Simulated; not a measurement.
# NiO: what the fields show

```
CELL_PARAMETERS angstrom
4.13343 0.00000 0.00000
0.00000 4.13343 0.00000
0.00000 0.00000 4.13343
ATOMIC_POSITIONS crystal
Ni 0.00000 0.00000 0.00000
Ni 0.50000 0.50000 0.00000
Ni 0.50000 0.00000 0.50000
Ni 0.00000 0.50000 0.50000
O 0.50000 0.00000 0.00000
O 0.00000 0.50000 0.00000
O 0.00000 0.00000 0.50000
O 0.50000 0.50000 0.50000
```

Space group Fm-3m; computed pressure about 11 GPa in this cell; spin-polarised.

These are results of DFT, PBE, plane-wave PAW, default files, scalar-relativistic, frozen cores, not measurements.

In a PAW calculation such maps are meaningful between the atoms, not at the nuclei.

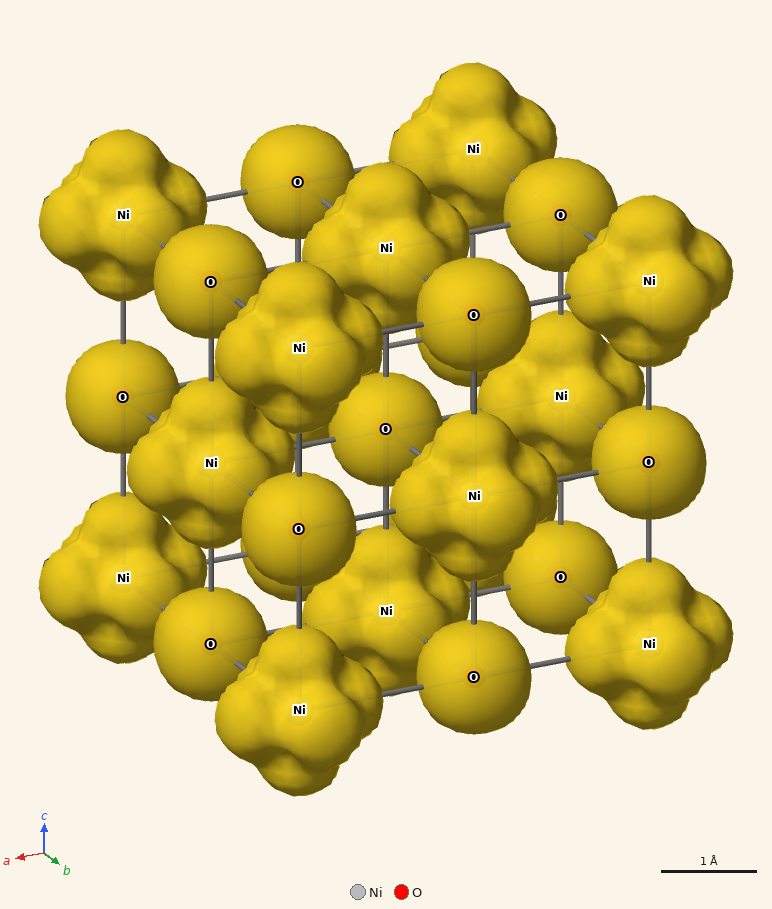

Figure 1. Isosurface of the spin density (up minus down) at +0.08 e/Å³ (yellow), seen at an oblique angle. Sticks mark near contacts.

**Describe the spin distribution.**

The spin density sits on Ni: +1.3 μB (×4) in one cell of 8 atoms, with smaller moments on O (up to +0.25 μB): parallel moments, as they must be, since the calculation's own cell holds one magnetic site. The cell of the calculation (2 atoms) carries 1.6 μB of net spin moment.

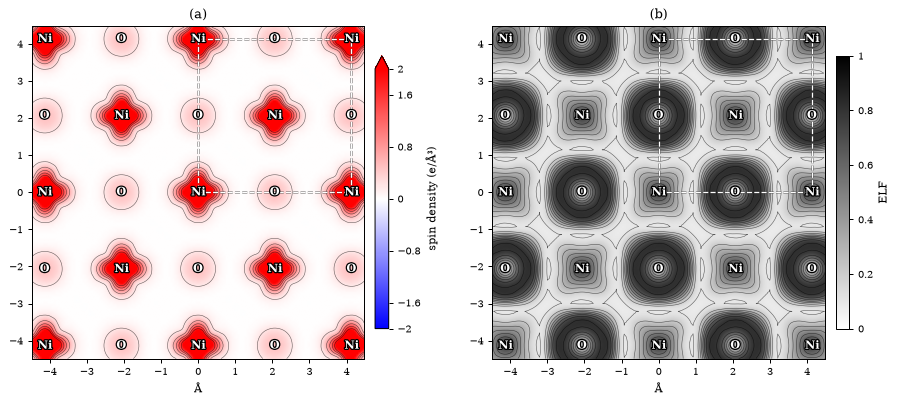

Figure 2. (a) spin density (up minus down); (b) electron localisation function on the (100) plane of the conventional cell.

**Describe what can be read from this map.**

Atoms in the plane: Ni and O. Ni–O (2.07 Å): the ELF peaks at about 0.80 in the valence shell of O, 0.6 Å from its nucleus, and is about 0.15 at the midpoint; no localised pair shows between them. The features right at Ni lie inside the PAW spheres, where the map follows smoothed inner orbitals and isn't to be read closely.

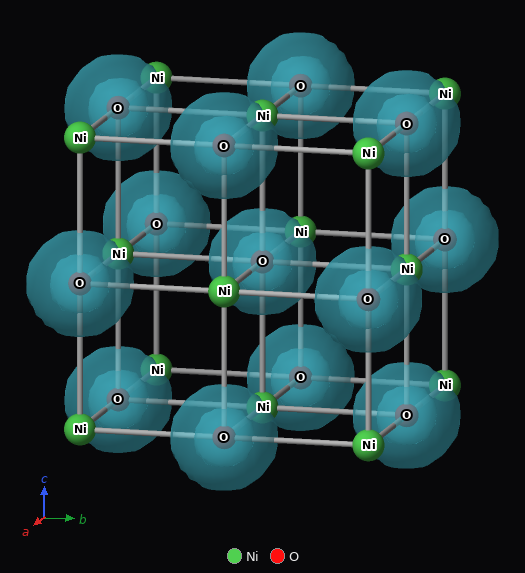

Figure 3. Isosurface of the electron localisation function at 0.75 (cyan), seen slightly off an axis. Only the valence region is drawn (cores and ρ < 0.01 e/Å³ removed). Sticks mark near contacts.

**Identify the bonds, lone pairs and shells in this picture.**

The ELF exceeds this value in four regions wrapped around O (the valence shell of each), counted in one cell of 8 atoms. Any copies at cell faces, edges or corners count once.

**Does the calculation give a band gap?**

It is gapless in this calculation (a metal or semimetal); semilocal functionals without U, or without the true magnetic order, often close the gap of such compounds.

The run behind this (2 atoms in its input) needed 37 s of wall time on one thread of Intel Xeon at 2.5 GHz (Skylake/Cascade Lake), with a peak memory of 0.49 GiB. Command: `dft run input.yaml --threads 1 --pin off --max-ram 3072MiB --backend cpu --events-out ev --progress --plain --runs-dir out`. The host was shared, and the program was a development build.
